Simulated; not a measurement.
# Phonons of ScCd

ScCd, cubic, space group Pm3̄m (No. 221); a = 3.485 Å. The plot shows phonons computed with PBEsol by linear response on a 4 × 4 × 4 mesh of wavevectors, at the computed lattice constants. Acoustic and optical branches have colours of their own. The density of states is smoothed a little.

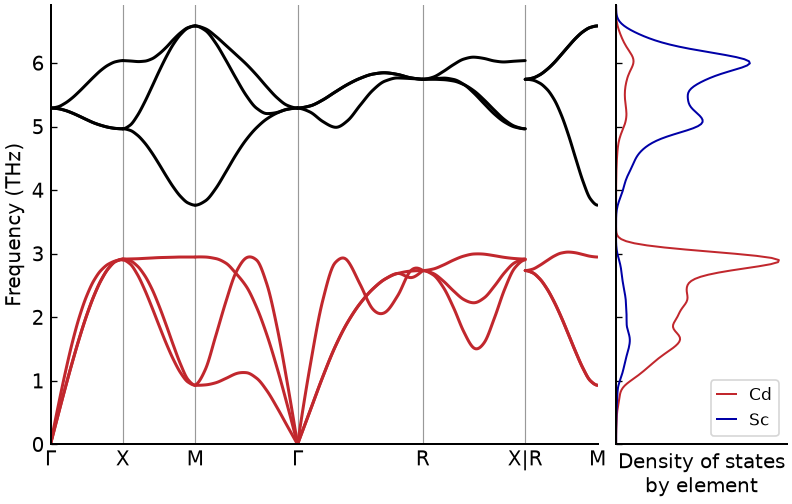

A gap from 3.02 to 3.76 THz parts the acoustic from the optical branches. Under the gap Cd carries about 90 % of the kinetic energy, over it Sc carries about 90 %. With these modes the heat capacity at 300 K is 96 % of the Dulong–Petit value. The zero-point energy comes to 24.2 meV per atom.

The structure is taken as given: this run doesn't tell whether it is the form that the compound takes at room conditions.

The run (DFPT phonons, PBEsol, ScCd, 2 atoms, k-mesh 12×12×12, cutoff 420 eV, q-mesh 4×4×4) took 6.3 min on 4 threads of Arm Neoverse V1, shared host.
